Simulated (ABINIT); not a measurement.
# Run report: Hf, phonons q calculation

- system: Hf (1 atom in the cell)
- method: Kohn-Sham DFT of a periodic cell, PBEsol, PseudoDojo NC SR PBEsol v0.4.1 standard, no spin polarisation (ABINIT 10.8.3)

The structure derives from an entry of the Crystallography Open Database.

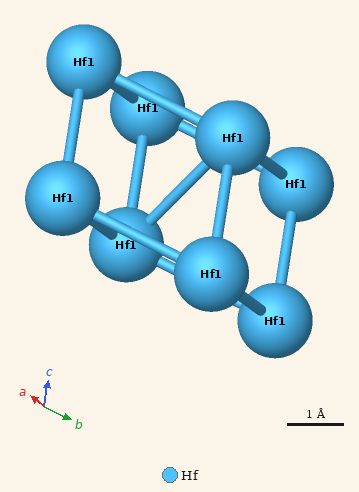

*The structure (ball-and-stick view of the cell of the calculation, seen at an oblique angle; atoms are numbered from 1 in the order of the input). An atom can appear more than once, as a periodic image.*

Input file
```
ndtset 2

pp_dirpath "./"
pseudos "Hf.upf"

acell 3.0290737934 3.0290737934 3.0290737934 Angstrom
rprim
    -0.5773502692     0.5773502692     0.5773502692
     0.5773502692    -0.5773502692     0.5773502692
     0.5773502692     0.5773502692    -0.5773502692
ntypat 1
znucl 72
natom 1
typat 1
chkprim 0
chksymtnons 0
tolsym 1.0e-6
xred
            0.0            0.0            0.0

ecut 29.0
ecutsm 0.5

ngkpt 12 12 12
nshiftk 1
shiftk 0.0 0.0 0.0

ixc -116133

nband 14
occopt 3
tsmear 0.00499791

nstep 80

prteig 0
prtebands 0
prtwf 0
prtden 0
prtpot 0

kptopt1 1
tolvrs1 1.0e-15
prtwf1 1
tolwfr1 1.0e-14
nbdbuf1 4
nline1 6

rfphon2 1
rfatpol2 1 1
rfdir2 1 1 1
getwfk2 1
kptopt2 3
nqpt2 1
qpt2 1/4 1/4 1/4
tolvrs2 1.0e-9
```

Hardware: 1 thread of Intel Xeon (Granite Rapids), 128 GiB of memory available, shared host.

Command:
```bash
abinit run.abi > log 2>&1
```

Log
```
.Version 10.8.3 of ABINIT
 DATASET    1 : space group Im -3 m (#229); Bravais cI (body-center cubic)
================================================================================
 Values of the parameters that define the memory need for DATASET  1.
     intxc =       0    ionmov =       0      iscf =       7    lmnmax =       8
     lnmax =       8     mgfft =      30  mpssoang =       4    mqgrid =    3001
     natom =       1  nloc_mem =       1    nspden =       1   nspinor =       1
    nsppol =       1      nsym =      48    n1xccc =    2501    ntypat =       1
    occopt =       3   xclevel =       2
       mpw =        1097          nfft =       27000          nkpt =          72
================================================================================
================================================================================

 DATASET    2 : space group Im -3 m (#229); Bravais cI (body-center cubic)
================================================================================
 Values of the parameters that define the memory need for DATASET  2 (RF).
     intxc =       0      iscf =       7    lmnmax =       8     lnmax =       8
     mgfft =      30  mpssoang =       4    mqgrid =    3001     natom =       1
  nloc_mem =       1    nspden =       1   nspinor =       1    nsppol =       1
      nsym =      48    n1xccc =    2501    ntypat =       1    occopt =       3
   xclevel =       2
      nfft =       27000          nkpt =        1728
================================================================================
================================================================================

--------------------------------------------------------------------------------
------------- Echo of variables that govern the present computation ------------
--------------------------------------------------------------------------------
 -outvars: echo values of preprocessed input variables --------
            acell      5.7241198847E+00  5.7241198847E+00  5.7241198847E+00 Bohr
              amu      1.78490000E+02
          chkprim           0
      chksymtnons           0
             ecut      2.90000000E+01 Hartree
           ecutsm      5.00000000E-01 Hartree
           getwfk1          0
           getwfk2          1
                       outvar_i_n : Printing only first  50 k-points.
              ixc     -116133
           jdtset        1    2
                       outvar_i_n : Printing only first  50 k-points.
           kptopt1          1
           kptopt2          3
         kptrlatt       12    0    0      0   12    0      0    0   12
          kptrlen      6.86894386E+01
            natom           1
            nband1         14
            nband2         14
           nbdbuf1          4
           nbdbuf2          2
           ndtset           2
            ngfft          30      30      30
             nkpt1         72
             nkpt2       1728
            nline1          6
            nline2          4
             nqpt1          0
             nqpt2          1
            nstep          80
             nsym          48
           ntypat           1
                       prtocc : prtvol=0, do not print more k-points.
                       prtocc : prtvol=0, do not print more k-points.
           occopt           3
        optdriver1          0
        optdriver2          1
           prtden           0
        prtebands           0
           prteig           0
            prtwf1          1
            prtwf2          0
              qpt1     0.00000000E+00  0.00000000E+00  0.00000000E+00
              qpt2     2.50000000E-01  2.50000000E-01  2.50000000E-01
           rfphon1          0
           rfphon2          1
            rprim     -5.7735026920E-01  5.7735026920E-01  5.7735026920E-01
                       5.7735026920E-01 -5.7735026920E-01  5.7735026920E-01
                       5.7735026920E-01  5.7735026920E-01 -5.7735026920E-01
          spgroup         229
           tolsym      1.00000000E-06
           tolvrs1     1.00000000E-15
           tolvrs2     1.00000000E-09
           tolwfr1     1.00000000E-14
           tolwfr2     0.00000000E+00
           tsmear      4.99791000E-03 Hartree
            typat      1
                       outvars : Printing only first  50 k-points.
            znucl       72.00000

================================================================================

 chkinp: Checking input parameters for consistency, jdtset=   1.

 chkinp: Checking input parameters for consistency, jdtset=   2.

================================================================================
== DATASET  1 ==================================================================

--- !DatasetInfo
iteration_state: {dtset: 1, }
dimensions: {natom: 1, nkpt: 72, mband: 14, nsppol: 1, nspinor: 1, nspden: 1, mpw: 1097, }
cutoff_energies: {ecut:  29.0, pawecutdg:  -1.0, }
electrons: {nelect:   1.20000000E+01, charge:   0.00000000E+00, occopt:   3.00000000E+00, tsmear:   4.99791000E-03, }
meta: {optdriver: 0, ionmov: 0, optcell: 0, iscf: 7, paral_kgb: 0, }
...

 Real(R)+Recip(G) space primitive vectors, cartesian coordinates (Bohr,Bohr^-1):
 R(1)= -3.3048222  3.3048222  3.3048222  G(1)=  0.0000000  0.1512941  0.1512941
 R(2)=  3.3048222 -3.3048222  3.3048222  G(2)=  0.1512941  0.0000000  0.1512941
 R(3)=  3.3048222  3.3048222 -3.3048222  G(3)=  0.1512941  0.1512941  0.0000000
 Unit cell volume ucvol=  1.4437908E+02 bohr^3
 Angles (23,13,12)=  1.09471221E+02  1.09471221E+02  1.09471221E+02 degrees

 getcut: wavevector=  0.0000  0.0000  0.0000  ngfft=  30  30  30
         ecut(hartree)=     29.000   => boxcut(ratio)=   2.16196

--- Pseudopotential description ------------------------------------------------
- pspini: atom type   1  psp file is ./Hf.upf
  72.00000  12.00000  180301                  znucl, zion, pspdat
12 -116133 3 -1 1656                          pspcod,pspxc,lmax,lloc,mmax
     nproj     2     2     2     2

   2.63889691E+02                                ecore*ucvol(ha*bohr**3)
--------------------------------------------------------------------------------

================================================================================

--- !BeginCycle
iteration_state: {dtset: 1, }
solver: {iscf: 7, nstep: 80, nline: 6, wfoptalg: 0, }
tolerances: {tolwfr: 1.00E-14, tolvrs: 1.00E-15, }
...

     iter   Etot(hartree)      deltaE(h)  residm     vres2
 ETOT  1  -56.360966923142    -5.636E+01 4.626E-02 1.094E+01
 ETOT  2  -56.377105835791    -1.614E-02 2.520E-06 4.726E-01
 ETOT  3  -56.377209153099    -1.033E-04 6.992E-06 4.913E-04
 ETOT  4  -56.377209254401    -1.013E-07 8.256E-09 6.201E-06
 ETOT  5  -56.377209255459    -1.057E-09 6.347E-11 2.555E-08
 ETOT  6  -56.377209255461    -2.679E-12 2.898E-13 9.408E-11
 ETOT  7  -56.377209255461    -1.137E-13 9.375E-15 2.750E-12
 ETOT  8  -56.377209255461    -6.395E-14 9.419E-15 8.292E-14
 ETOT  9  -56.377209255462    -9.450E-13 9.597E-15 9.266E-16

 At SCF step    9  max residual=  9.60E-15 < tolwfr=  1.00E-14 AND vres2   =  9.27E-16 < tolvrs=  1.00E-15 =>converged.

 Cartesian components of stress tensor (hartree/bohr^3)
  sigma(1 1)= -1.14998683E-05  sigma(3 2)=  0.00000000E+00
  sigma(2 2)= -1.14998683E-05  sigma(3 1)=  0.00000000E+00
  sigma(3 3)= -1.14998683E-05  sigma(2 1)=  0.00000000E+00

--- !ResultsGS
iteration_state: {dtset: 1, }
comment   : Summary of ground state results
lattice_vectors:
- [ -3.3048222,   3.3048222,   3.3048222, ]
- [  3.3048222,  -3.3048222,   3.3048222, ]
- [  3.3048222,   3.3048222,  -3.3048222, ]
lattice_lengths: [   5.72412,    5.72412,    5.72412, ]
lattice_angles: [109.471, 109.471, 109.471, ] # degrees, (23, 13, 12)
lattice_volume:   1.4437908E+02
convergence: {deltae: -9.450E-13, res2:  9.266E-16, residm:  9.597E-15, diffor: null, }
etotal    :  -5.63772093E+01
entropy   :   0.00000000E+00
fermie    :   3.93481238E-01
cartesian_stress_tensor: # hartree/bohr^3
- [ -1.14998683E-05,   0.00000000E+00,   0.00000000E+00, ]
- [  0.00000000E+00,  -1.14998683E-05,   0.00000000E+00, ]
- [  0.00000000E+00,   0.00000000E+00,  -1.14998683E-05, ]
pressure_GPa:   3.3834E-01
xred      :
- [  0.0000E+00,   0.0000E+00,   0.0000E+00, Hf]
cartesian_forces: # hartree/bohr
- [ -0.00000000E+00,  -0.00000000E+00,  -0.00000000E+00, ]
force_length_stats: {min:   0.00000000E+00, max:   0.00000000E+00, mean:   0.00000000E+00, }
...

 Integrated electronic density in atomic spheres:
 ------------------------------------------------
 Atom  Sphere_radius  Integrated_density
    1        2.00000          8.43899960
================================================================================

 ----iterations are completed or convergence reached----

 Mean square residual over all n,k,spin=   27.607E-16; max=  95.971E-16
 reduced coordinates (array xred) for    1 atoms
       0.000000000000      0.000000000000      0.000000000000
 rms dE/dt=  0.0000E+00; max dE/dt=  0.0000E+00; dE/dt below (all hartree)
    1       0.000000000000      0.000000000000      0.000000000000

 cartesian coordinates (angstrom) at end:
    1      0.00000000000000     0.00000000000000     0.00000000000000

 cartesian forces (hartree/bohr) at end:
    1     -0.00000000000000    -0.00000000000000    -0.00000000000000
 frms,max,avg= 0.0000000E+00 0.0000000E+00   0.000E+00  0.000E+00  0.000E+00 h/b

 cartesian forces (eV/Angstrom) at end:
    1     -0.00000000000000    -0.00000000000000    -0.00000000000000
 frms,max,avg= 0.0000000E+00 0.0000000E+00   0.000E+00  0.000E+00  0.000E+00 e/A
 length scales=  5.724119884691  5.724119884691  5.724119884691 bohr
              =  3.029073793400  3.029073793400  3.029073793400 angstroms
 Fermi (or HOMO) energy (hartree) =   0.39348   Average Vxc (hartree)=  -0.44401
 Eigenvalues (hartree) for nkpt=  72  k points:
 kpt#   1, nband= 14, wtk=  0.00058, kpt=  0.0000  0.0000  0.0000 (reduced coord)
  -1.86202   -0.69346   -0.69346   -0.69346    0.12983    0.45064    0.45064    0.45064
   0.55828    0.55828    0.88839    0.88839    0.88839    1.25649
      occupation numbers for kpt#   1
   2.00000    2.00000    2.00000    2.00000    2.00000    0.00002    0.00002    0.00002
   0.00000    0.00000    0.00000    0.00000    0.00000    0.00000
 prteigrs : prtvol=0 or 1, do not print more k-points.

--- !EnergyTerms
iteration_state     : {dtset: 1, }
comment             : Components of total free energy in Hartree
kinetic             :  1.45435451287984E+01
hartree             :  6.85709530928837E+00
xc                  : -1.41648945696795E+01
Ewald energy        : -3.96428001217132E+01
psp_core            :  1.82775572405277E+00
local_psp           : -2.84078175231043E+01
non_local_psp       :  2.61394150694420E+00
internal            : -5.63731745454133E+01
'-kT*entropy'       : -4.03471004909738E-03
total_energy        : -5.63772092554624E+01
total_energy_eV     : -1.53410201652088E+03
band_energy         : -6.66794748469993E+00
...

 Cartesian components of stress tensor (hartree/bohr^3)
  sigma(1 1)= -1.14998683E-05  sigma(3 2)=  0.00000000E+00
  sigma(2 2)= -1.14998683E-05  sigma(3 1)=  0.00000000E+00
  sigma(3 3)= -1.14998683E-05  sigma(2 1)=  0.00000000E+00

-Cartesian components of stress tensor (GPa)         [Pressure=  3.3834E-01 GPa]
- sigma(1 1)= -3.38337807E-01  sigma(3 2)=  0.00000000E+00
- sigma(2 2)= -3.38337807E-01  sigma(3 1)=  0.00000000E+00
- sigma(3 3)= -3.38337807E-01  sigma(2 1)=  0.00000000E+00

================================================================================
== DATASET  2 ==================================================================

--- !DatasetInfo
iteration_state: {dtset: 2, }
dimensions: {natom: 1, nkpt: 1728, mband: 14, nsppol: 1, nspinor: 1, nspden: 1, mpw: 1097, }
cutoff_energies: {ecut:  29.0, pawecutdg:  -1.0, }
electrons: {nelect:   1.20000000E+01, charge:   0.00000000E+00, occopt:   3.00000000E+00, tsmear:   4.99791000E-03, }
meta: {optdriver: 1, rfphon: 1, }
...

 mkfilename : getwfk/=0, take file _WFK from output of DATASET   1.

 Real(R)+Recip(G) space primitive vectors, cartesian coordinates (Bohr,Bohr^-1):
 R(1)= -3.3048222  3.3048222  3.3048222  G(1)=  0.0000000  0.1512941  0.1512941
 R(2)=  3.3048222 -3.3048222  3.3048222  G(2)=  0.1512941  0.0000000  0.1512941
 R(3)=  3.3048222  3.3048222 -3.3048222  G(3)=  0.1512941  0.1512941  0.0000000
 Unit cell volume ucvol=  1.4437908E+02 bohr^3
 Angles (23,13,12)=  1.09471221E+02  1.09471221E+02  1.09471221E+02 degrees
 setup1 : take into account q-point for computing boxcut.

 getcut: wavevector=  0.2500  0.2500  0.2500  ngfft=  30  30  30
         ecut(hartree)=     29.000   => boxcut(ratio)=   2.12837
--------------------------------------------------------------------------------

 ==>  initialize data related to q vector <==

 The list of irreducible perturbations for this q vector is:
    1)    idir= 1    ipert=   1

================================================================================

 The perturbation idir=   2  ipert=   1 is
 symmetric of a previously calculated perturbation.
 So, its SCF calculation is not needed.

 The perturbation idir=   3  ipert=   1 is
 symmetric of a previously calculated perturbation.
 So, its SCF calculation is not needed.

--------------------------------------------------------------------------------
 Perturbation wavevector (in red.coord.)   0.250000  0.250000  0.250000
 Perturbation : displacement of atom   1   along direction   1
 Found     2 symmetries that leave the perturbation invariant.
 symkpt : the number of k-points, thanks to the symmetries,
 is reduced to   936 .

--------------------------------------------------------------------------------

--------------------------------------------------------------------------------

 dfpt_looppert : total number of electrons, from k and k+q
  fully or partially occupied states are    1.200000E+01 and    1.200000E+01.
 Initialisation of the first-order wave-functions :
  ireadwf=   0

--- !BeginCycle
iteration_state: {dtset: 2, }
solver: {iscf: 7, nstep: 80, nline: 4, wfoptalg: 0, }
tolerances: {tolvrs: 1.00E-09, }
...

     iter   2DEtotal(Ha)        deltaE(Ha) residm    vres2
-ETOT  1   2.6204138624786     -1.237E+03 3.963E+00 1.096E+04
 ETOT  2  0.14243963034923     -2.478E+00 1.790E-01 1.384E+03
 ETOT  3 -0.20775540202331     -3.502E-01 1.493E-03 1.285E+00
 ETOT  4 -0.20822274224034     -4.673E-04 1.258E-04 2.281E-02
 ETOT  5 -0.20823581633240     -1.307E-05 7.687E-07 4.346E-04
 ETOT  6 -0.20823600529380     -1.890E-07 1.263E-07 1.538E-04
 ETOT  7 -0.20823603816908     -3.288E-08 2.669E-10 3.541E-05
 ETOT  8 -0.20823604797775     -9.809E-09 3.171E-11 2.370E-09
 ETOT  9 -0.20823604797229      5.457E-12 1.877E-13 1.878E-11

 At SCF step    9       vres2   =  1.88E-11 < tolvrs=  1.00E-09 =>converged.
================================================================================

 ----iterations are completed or convergence reached----

 Mean square residual over all n,k,spin=   77.708E-17; max=  18.775E-14

 2DEtotal=   -0.2082360480E+00 Ha. Also 2DEtotal=   -0.566639153171E+01 eV
    (2DErelax=   -1.2399213414E+03 Ha. 2DEnonrelax=    1.2397131054E+03 Ha)
    (  non-var. 2DEtotal :   -2.0823726324E-01 Ha)

================================================================================

 ---- first-order wavefunction calculations are completed ----

 ==> Compute Derivative Database <==

  Dynamical matrix, in cartesian coordinates,
   if specified in the inputs, asr has been imposed
     j1       j2             matrix element
  dir pert dir pert     real part    imaginary part

   1    1   1    1        -0.0063553725         0.0000000294

   2    1   2    1        -0.0063553725         0.0000000294

   3    1   3    1        -0.0063553725         0.0000000294

  Phonon wavevector (reduced coordinates) :  0.25000  0.25000  0.25000
 Phonon energies in Hartree :
  -1.397602E-04 -1.397602E-04 -1.397602E-04
 Phonon frequencies in cm-1    :
  -3.067382E+01 -3.067382E+01 -3.067382E+01

== END DATASET(S) ==============================================================
================================================================================

 -outvars: echo values of variables after computation  --------
            acell      5.7241198847E+00  5.7241198847E+00  5.7241198847E+00 Bohr
           etotal1    -5.6377209255E+01
           etotal2    -2.0823604797E-01
            fcart1    -0.0000000000E+00 -0.0000000000E+00 -0.0000000000E+00
            fcart2     0.0000000000E+00  0.0000000000E+00  0.0000000000E+00
            rprim     -5.7735026920E-01  5.7735026920E-01  5.7735026920E-01
                       5.7735026920E-01 -5.7735026920E-01  5.7735026920E-01
                       5.7735026920E-01  5.7735026920E-01 -5.7735026920E-01
           strten1    -1.1499868327E-05 -1.1499868327E-05 -1.1499868327E-05
                       0.0000000000E+00  0.0000000000E+00  0.0000000000E+00
           strten2     0.0000000000E+00  0.0000000000E+00  0.0000000000E+00
                       0.0000000000E+00  0.0000000000E+00  0.0000000000E+00
 Calculation completed.
```

Summary

| quantity | value |
| --- | --- |
| outcome | converged |
| space group (tolerance 0.01 Å) | Im-3m (229) |
| electrons treated | 12 |
| free energy | −1534.1020 eV |
| Fermi energy | 10.707 eV |
| gap on the k-point mesh | none (metallic) |
| pressure | 0.34 GPa |
| largest force (length of the vector) | under 0.001 eV/Å |
| wall time | 4.4 min |
| peak memory | 0.74 GiB |

Notes

Further notes kept with the run: chneut/=0 not allowed with q/=0 => chneut reset to 0 locally; asr/=0 not allowed with q/=0 => asr reset to 0 locally. Spin–orbit coupling is left out, which matters for Hf.
